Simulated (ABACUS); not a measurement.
## Run report: Ag, band-structure run

System: Ag (Fm-3m, 1 atom in the cell).
Method: Kohn-Sham DFT of a periodic cell, SOGGA, unnamed-code NC PBE, no spin polarisation (ABACUS 3.10.1).

The structure derives from an entry of the Crystallography Open Database. It belongs to a series of runs on one base structure; here: bands on the converged density.

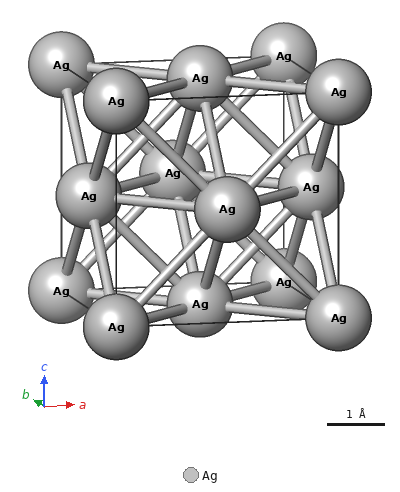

Figure 1. The input geometry (ball-and-stick view of the cell 4 times as large as that of the calculation, set on its symmetry axes, seen slightly off an axis). Near neighbours in the crystal (not all of them lie inside the picture): Ag has 12 Ag at 2.89 Å.

### Key numbers

```tsv
quantity	value
outcome	converged
space group (tolerance 0.01 Å)	Fm-3m (225)
electrons treated	19
Fermi energy of the self-consistent step	17.537 eV
hardware	4 threads of AMD EPYC (Zen 5), 16 GiB of memory available, shared host
wall time	2 s (CPU time 8 s)
peak memory	0.36 GiB
```

### The input
```
INPUT_PARAMETERS
suffix              Ag
calculation         nscf
basis_type          pw
pseudo_dir          ./
symmetry            -1
dft_functional      GGA_X_SOGGA+GGA_C_PBE
ecutwfc             71.0
pseudo_rcut         10
nspin               1
nbands              20
ks_solver           dav
smearing_method     fd
smearing_sigma      0.00367493
scf_thr             1e-08
scf_nmax            100
mixing_type         broyden
mixing_beta         0.7
init_chg            file
pw_diag_thr         1e-07
out_band            1
kpar                4
```

### File STRU
```
ATOMIC_SPECIES
Ag 107.8682 Ag.upf

LATTICE_CONSTANT
1.8897261246

LATTICE_VECTORS
0.0000000000 2.0427500000 2.0427500000
2.0427500000 0.0000000000 2.0427500000
2.0427500000 2.0427500000 0.0000000000

ATOMIC_POSITIONS
Direct

Ag
0.0
1
0.0000000000 0.0000000000 0.0000000000 1 1 1
```

### File KPT
```
K_POINTS
12
Line
0.00000000 0.00000000 0.00000000 10 // G
0.50000000 0.00000000 0.50000000 10 // X
0.50000000 0.25000000 0.75000000 10 // W
0.37500000 0.37500000 0.75000000 10 // K
0.00000000 0.00000000 0.00000000 10 // G
0.50000000 0.50000000 0.50000000 10 // L
0.62500000 0.25000000 0.62500000 10 // U
0.50000000 0.25000000 0.75000000 10 // W
0.50000000 0.50000000 0.50000000 10 // L
0.37500000 0.37500000 0.75000000 1 // K
0.62500000 0.25000000 0.62500000 10 // U
0.50000000 0.00000000 0.50000000 1 // X
```

Launched with:
```bash
OMP_NUM_THREADS=1 mpirun -np 4 abacus > log
```

### What the program printed
```
ABACUS v3.10.1

               Atomic-orbital Based Ab-initio Computation at UStc

 ------------------------------------------------------------------------------------

 READING GENERAL INFORMATION
                           global_out_dir = OUT.Ag/
                           global_in_card = INPUT
                               pseudo_dir = ./
                              orbital_dir =
                                    DSIZE = 4
                                    GSIZE = 1

 READING UNITCELL INFORMATION
                                    ntype = 1
                  lattice constant (Bohr) = 1.88973
              lattice constant (Angstrom) = 1

 READING ATOM TYPE 1
                               atom label = Ag
                      L=0, number of zeta = 1
                      L=1, number of zeta = 1
                      L=2, number of zeta = 1
             number of atom for this type = 1

                        TOTAL ATOM NUMBER = 1
DIRECT COORDINATES
    atom                   x                   y                   z     mag                  vx                  vy                  vz
taud_Ag1            0.0000000000        0.0000000000        0.0000000000  0.0000        0.0000000000        0.0000000000        0.0000000000

                          Volume (Bohr^3) = 115.046
                             Volume (A^3) = 17.0481

 Lattice vectors: (Cartesian coordinate: in unit of a_0)
                   +0            +2.04275            +2.04275
             +2.04275                  +0            +2.04275
             +2.04275            +2.04275                  +0
 Reciprocal vectors: (Cartesian coordinate: in unit of 2 pi/a_0)
            -0.244768           +0.244768           +0.244768
            +0.244768           -0.244768           +0.244768
            +0.244768           +0.244768           -0.244768
 The esolver type has been set to : ksdft_pw

                PAO radial cut off (Bohr) = 10

 Read in pseudopotential file is Ag.upf
                     pseudopotential type = NC
          exchange-correlation functional = PBE
                 nonlocal core correction = 1
                        valence electrons = 19
                                     lmax = 3
                           number of zeta = 4
                     number of projectors = 7
                           L of projector = 0
                           L of projector = 0
                           L of projector = 1
                           L of projector = 1
                           L of projector = 2
                           L of projector = 2
                           L of projector = 3
 XC functional updated to : GGA_X_SOGGA+GGA_C_PBE
          exchange-correlation functional = GGA_X_SOGGA+GGA_C_PBE
     initial pseudo atomic orbital number = 10

 SETUP THE ELECTRONS NUMBER
            electron number of element Ag = 19
      total electron number of element Ag = 19
            AUTOSET number of electrons:  = 19
                           occupied bands = 10
                                   NBANDS = 20
                                   NLOCAL = 9

%%%%%%%%%%%%%%%%%%%%%%%%%%%%%%%%%%%%%%%%%%%%%%%%%%%%%%%%%%%%%%%%%%%%%%%%%%%%%%%%%%%%%%%%%%%%%%%%%%%%%%%%%%
 Warning: the number of valence electrons in pseudopotential > 11 for Ag: [Kr] 4d10 5s1
 Pseudopotentials with additional electrons can yield (more) accurate outcomes, but may be less efficient.
 If you're confident that your chosen pseudopotential is appropriate, you can safely ignore this warning.
%%%%%%%%%%%%%%%%%%%%%%%%%%%%%%%%%%%%%%%%%%%%%%%%%%%%%%%%%%%%%%%%%%%%%%%%%%%%%%%%%%%%%%%%%%%%%%%%%%%%%%%%%%

 SETUP THE PLANE WAVE BASIS
 energy cutoff for charge/potential (unit:Ry) = 284
            fft grid for charge/potential = [ 30, 30, 30 ]
                        fft grid division = [ 1, 1, 1 ]
        big fft grid for charge/potential = [ 30, 30, 30 ]
                                     nbxx = 27000
                                     nrxx = 27000

 SETUP PLANE WAVES FOR CHARGE/POTENTIAL
                    number of plane waves = 9377
                         number of sticks = 583

 PARALLEL PW FOR CHARGE/POTENTIAL
     PROC   COLUMNS(POT)             PW
        1            583           9377
 --------------- sum -------------------
        1            583           9377
                            number of |g| = 146
                                  max |g| = 25.6421
                                  min |g| = 0

----------- Double Check Mixing Parameters Begin ------------
mixing_type: broyden
mixing_beta: 0.7
mixing_gg0: 1
mixing_gg0_min: 0.1
mixing_ndim: 8
----------- Double Check Mixing Parameters End ------------

 SETUP K-POINTS
                                    nspin = 1
                                   nkstot = 102
K-POINTS DIRECT COORDINATES
 KPOINTS    DIRECT_X    DIRECT_Y    DIRECT_Z  WEIGHT
       1  0.00000000  0.00000000  0.00000000  1.0000
       2  0.05000000  0.00000000  0.05000000  1.0000
       3  0.10000000  0.00000000  0.10000000  1.0000
       4  0.15000000  0.00000000  0.15000000  1.0000
       5  0.20000000  0.00000000  0.20000000  1.0000
       6  0.25000000  0.00000000  0.25000000  1.0000
       7  0.30000000  0.00000000  0.30000000  1.0000
       8  0.35000000  0.00000000  0.35000000  1.0000
       9  0.40000000  0.00000000  0.40000000  1.0000
      10  0.45000000  0.00000000  0.45000000  1.0000
      11  0.50000000  0.00000000  0.50000000  1.0000
      12  0.50000000  0.02500000  0.52500000  1.0000
      13  0.50000000  0.05000000  0.55000000  1.0000
      14  0.50000000  0.07500000  0.57500000  1.0000
      15  0.50000000  0.10000000  0.60000000  1.0000
      16  0.50000000  0.12500000  0.62500000  1.0000
      17  0.50000000  0.15000000  0.65000000  1.0000
      18  0.50000000  0.17500000  0.67500000  1.0000
      19  0.50000000  0.20000000  0.70000000  1.0000
      20  0.50000000  0.22500000  0.72500000  1.0000
      21  0.50000000  0.25000000  0.75000000  1.0000
      22  0.48750000  0.26250000  0.75000000  1.0000
      23  0.47500000  0.27500000  0.75000000  1.0000
      24  0.46250000  0.28750000  0.75000000  1.0000
      25  0.45000000  0.30000000  0.75000000  1.0000
      26  0.43750000  0.31250000  0.75000000  1.0000
      27  0.42500000  0.32500000  0.75000000  1.0000
      28  0.41250000  0.33750000  0.75000000  1.0000
      29  0.40000000  0.35000000  0.75000000  1.0000
      30  0.38750000  0.36250000  0.75000000  1.0000
[... 72 further k points ...]

           k-point number in this process = 26
       minimum distributed K point number = 25

[... K-POINTS CARTESIAN COORDINATES: 26 rows ...]

[... K-POINTS DIRECT COORDINATES: 26 rows ...]

 SETUP PLANE WAVES FOR WAVE FUNCTIONS
     energy cutoff for wavefunc (unit:Ry) = 71
              fft grid for wave functions = [ 30, 30, 30 ]
                    number of plane waves = 1591
                         number of sticks = 187

 PARALLEL PW FOR WAVE FUNCTIONS
     PROC   COLUMNS(POT)             PW
        1            187           1591
 --------------- sum -------------------
        1            187           1591

 SETUP NONLOCAL PSEUDOPOTENTIALS IN PLANE WAVE BASIS
 Ag non-local projectors:
 projector 1 L=0
 projector 2 L=0
 projector 3 L=1
 projector 4 L=1
 projector 5 L=2
 projector 6 L=2
 projector 7 L=3
      TOTAL NUMBER OF NONLOCAL PROJECTORS = 25

 Init Non-Local PseudoPotential table :
 Init Non-Local-Pseudopotential done.

                                     npwx = 1211

 Make real space PAO into reciprocal space.
       max mesh points in Pseudopotential = 1001
     dq(describe PAO in reciprocal space) = 0.01
                                    max q = 1015

 number of pseudo atomic orbitals for Ag is 4
WARNING: norm of atomic wavefunction # 4 of atomic type Ag is 0.999773, renormalized

 -------------------------------------------
 NONSELF-CONSISTENT
 -------------------------------------------
                                 init_chg = file
 try to read charge from file
 Read in the charge density: OUT.Ag//Ag-CHARGE-DENSITY.restart

 PW ALGORITHM --------------- ION=   1  ELEC=   1--------------------------------
 k(1/102) Iter steps (avg)=11 threshold=1e-07
 k(2/102) Iter steps (avg)=11 threshold=1e-07
 k(3/102) Iter steps (avg)=11 threshold=1e-07
 k(4/102) Iter steps (avg)=23 threshold=1e-07
 k(5/102) Iter steps (avg)=14 threshold=1e-07
 k(6/102) Iter steps (avg)=14 threshold=1e-07
 k(7/102) Iter steps (avg)=17 threshold=1e-07
 k(8/102) Iter steps (avg)=16 threshold=1e-07
 k(9/102) Iter steps (avg)=15 threshold=1e-07
 k(10/102) Iter steps (avg)=19 threshold=1e-07
 k(11/102) Iter steps (avg)=21 threshold=1e-07
 k(12/102) Iter steps (avg)=19 threshold=1e-07
 k(13/102) Iter steps (avg)=18 threshold=1e-07
 k(14/102) Iter steps (avg)=18 threshold=1e-07
 k(15/102) Iter steps (avg)=16 threshold=1e-07
 k(16/102) Iter steps (avg)=17 threshold=1e-07
 k(17/102) Iter steps (avg)=15 threshold=1e-07
 k(18/102) Iter steps (avg)=16 threshold=1e-07
 k(19/102) Iter steps (avg)=17 threshold=1e-07
 k(20/102) Iter steps (avg)=17 threshold=1e-07
 k(21/102) Iter steps (avg)=15 threshold=1e-07
 k(22/102) Iter steps (avg)=14 threshold=1e-07
 k(23/102) Iter steps (avg)=17 threshold=1e-07
 k(24/102) Iter steps (avg)=19 threshold=1e-07
 k(25/102) Iter steps (avg)=19 threshold=1e-07
 k(26/102) Iter steps (avg)=21 threshold=1e-07
[... levels at 26 k points of this process ...]

 Density error is 0.00000000000
                          Error Threshold = 1.00000000000e-07
----------------------------------------------------------
     Energy           Rydberg                 eV
----------------------------------------------------------
 E_KohnSham     -309.0929319788      -4205.4250864375
 E_KS(sigma->0) -309.0928945975      -4205.4245778400
 E_Harris       -309.0929319788      -4205.4250864375
 E_band         -17.0860053320       -232.4670285732
 E_one_elec     -119.3604051434      -1623.9816255385
 E_Hartree      70.4000008262        957.8411504407
 E_xc           -45.7499211525       -622.4596107248
 E_Ewald        -214.3825317466      -2916.8239834199
 E_entropy(-TS) -0.0000747624        -0.0010171949
 E_descf        0.0000000000         0.0000000000
 E_exx          0.0000000000         0.0000000000
 E_Fermi        1.4147484597         19.2486402889
----------------------------------------------------------

 charge density convergence is achieved
 final etot is -4205.4250864 eV
 EFERMI = 19.248640289 eV

 STATE ENERGY(eV) AND OCCUPATIONS    NSPIN == 1
 1/26 kpoint (Cartesian) = 0.0000 0.0000 0.0000 (1211 pws)
       1       -74.5132      0.0196078
       2       -37.9409      0.0196078
       3       -37.9409      0.0196078
       4       -37.9409      0.0196078
       5        9.43379      0.0196078
       6        12.5836      0.0196078
       7        12.5836      0.0196078
       8        12.5836      0.0196078
       9        13.6401      0.0196078
      10        13.6401      0.0196078
      11        33.0421        0.00000
      12        36.6892        0.00000
      13        36.6892        0.00000
      14        36.6892        0.00000
      15        41.5292        0.00000
      16        42.5411        0.00000
      17        42.5411        0.00000
      18        42.5411        0.00000
      19        46.7189        0.00000
      20        46.7189        0.00000

 2/26 kpoint (Cartesian) = 0.0000 0.024477 0.0000 (1183 pws)
       1       -74.5126      0.0196078
       2       -37.9449      0.0196078
       3       -37.9425      0.0196078
       4       -37.9425      0.0196078
       5        9.53871      0.0196078
       6        12.5411      0.0196078
       7        12.6220      0.0196078
       8        12.6220      0.0196078
       9        13.5977      0.0196078
      10        13.6580      0.0196078
      11        33.0841        0.00000
      12        36.2559        0.00000
      13        36.4562        0.00000
      14        36.4562        0.00000
      15        42.1973        0.00000
      16        42.2987        0.00000
      17        42.2987        0.00000
      18        42.7025        0.00000
      19        45.5544        0.00000
      20        47.3496        0.00000

 3/26 kpoint (Cartesian) = 0.0000 0.048954 0.0000 (1171 pws)
       1       -74.5109      0.0196078
       2       -37.9564      0.0196078
       3       -37.9470      0.0196078
       4       -37.9470      0.0196078
       5        9.84546      0.0196078
       6        12.4194      0.0196078
       7        12.7360      0.0196078
       8        12.7360      0.0196078
       9        13.4822      0.0196078
      10        13.7102      0.0196078
      11        33.2016        0.00000
      12        35.3976        0.00000
      13        35.7367        0.00000
      14        35.7367        0.00000
      15        42.0675        0.00000
      16        42.0675        0.00000
      17        42.6638        0.00000
      18        43.1870        0.00000
      19        44.3762        0.00000
      20        48.7562        0.00000

 4/26 kpoint (Cartesian) = 0.0000 0.073430 0.0000 (1171 pws)
       1       -74.5084      0.0196078
       2       -37.9741      0.0196078
       3       -37.9541      0.0196078
       4       -37.9541      0.0196078
       5        10.3222      0.0196078
       6        12.2348      0.0196078
       7        12.9210      0.0196078
       8        12.9210      0.0196078
       9        13.3364      0.0196078
      10        13.7924      0.0196078
      11        33.3726        0.00000
      12        34.5405        0.00000
      13        34.6029        0.00000
      14        34.6029        0.00000
      15        40.2840        0.00000
      16        42.2898        0.00000
      17        42.2898        0.00000
      18        43.9934        0.00000
      19        46.2504        0.00000
      20        50.2271        0.00000

 5/26 kpoint (Cartesian) = 0.0000 0.097907 0.0000 (1170 pws)
       1       -74.5051      0.0196078
       2       -37.9963      0.0196078
       3       -37.9630      0.0196078
       4       -37.9630      0.0196078
       5        10.8766      0.0196078
       6        12.0101      0.0196078
       7        13.1688      0.0196078
       8        13.1688      0.0196078
       9        13.2695      0.0196078
      10        13.8973      0.0196078
      11        33.2550        0.00000
      12        33.2550        0.00000
      13        33.5695        0.00000
      14        33.7333        0.00000
      15        37.7846        0.00000
      16        42.9771        0.00000
      17        42.9771        0.00000
      18        45.1138        0.00000
      19        48.4806        0.00000
      20        49.3675        0.00000

 6/26 kpoint (Cartesian) = 0.0000 0.12238 0.0000 (1174 pws)
       1       -74.5015      0.0196078
       2       -38.0207      0.0196078
       3       -37.9728      0.0196078
       4       -37.9728      0.0196078
       5        11.2817      0.0196078
       6        11.7704      0.0196078
       7        13.4654      0.0196078
       8        13.4654      0.0196078
       9        13.5277      0.0196078
      10        14.0157      0.0196078
      11        31.8757        0.00000
      12        31.8757        0.00000
      13        32.6765        0.00000
      14        33.7672        0.00000
      15        35.7816        0.00000
      16        44.0410        0.00000
      17        44.0410        0.00000
      18        46.5280        0.00000
      19        48.4967        0.00000
      20        50.4250        0.00000

[... levels at 20 further k points ...]

 --------------------------------------------
 !FINAL_ETOT_IS -4205.425086437470 eV
 --------------------------------------------

 Output bands in file: OUT.Ag/BANDS_1.dat
```

### Standard output
```
ABACUS v3.10.1

               Atomic-orbital Based Ab-initio Computation at UStc

 dft_functional readin is: GGA_X_SOGGA+GGA_C_PBE
 dft_functional in pseudopot file is: PBE
 Please make sure this is what you need

%%%%%%%%%%%%%%%%%%%%%%%%%%%%%%%%%%%%%%%%%%%%%%%%%%%%%%%%%%%%%%%%%%%%%%%%%%%%%%%%%%%%%%%%%%%%%%%%%%%%%%%%%
 Warning: the number of valence electrons in pseudopotential > 11 for Ag: [Kr] 4d10 5s1
 Pseudopotentials with additional electrons can yield (more) accurate outcomes, but may be less efficient.
 If you're confident that your chosen pseudopotential is appropriate, you can safely ignore this warning.
%%%%%%%%%%%%%%%%%%%%%%%%%%%%%%%%%%%%%%%%%%%%%%%%%%%%%%%%%%%%%%%%%%%%%%%%%%%%%%%%%%%%%%%%%%%%%%%%%%%%%%%%%

 UNIFORM GRID DIM        : 30 * 30 * 30
 UNIFORM GRID DIM(BIG)   : 30 * 30 * 30
func,idGGA_X_SOGGA 150
func,idGGA_C_PBE 130
 ---------------------------------------------------------
 ---------------------------------------------------------
 SPIN    KPOINTS         PROCESSORS  THREADS
 1       102             4           4
 ---------------------------------------------------------
 Use plane wave basis
 ---------------------------------------------------------
 ELEMENT NATOM       XC
 Ag      1
 ---------------------------------------------------------
 Initial plane wave basis and FFT box
 ---------------------------------------------------------
 -------------------------------------------
 NONSELF-CONSISTENT :
 -------------------------------------------
 START CHARGE      : file
 ITER       ETOT/eV          EDIFF/eV         DRHO     TIME/s
 DA1     -4.20542509e+03   0.00000000e+00   0.0000e+00   1.78
```
